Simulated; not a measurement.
# Atomic motion in the optical modes of WSi₂

WSi₂ in the tetragonal space group I4/mmm, a = 3.203 Å and c = 7.816 Å. The arrows show how the atoms move in one of the vibrations at the zone centre; half a period later all arrows turn round. Modes computed with PBEsol by linear response (a plane-wave cutoff of 420 eV and 20 × 20 × 20 k-points), at the computed lattice constants.

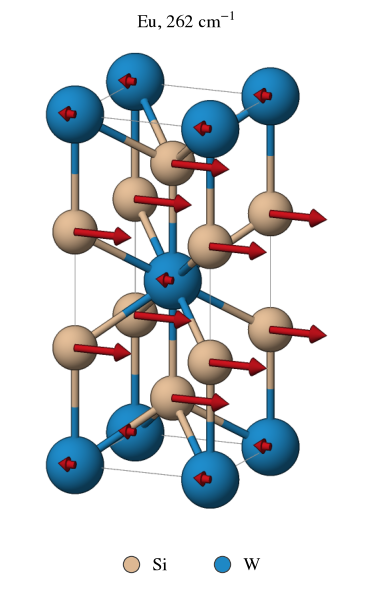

The Eu mode at 262 cm⁻¹ is twofold, so the motion can also point elsewhere; in it Si has 77 % of the kinetic energy.

Cost of the run (DFPT phonons, PBEsol, Si2W, 3 atoms, k-mesh 20×20×20, cutoff 420 eV): 98 s of wall time on 4 threads of Arm Neoverse V1, shared host.
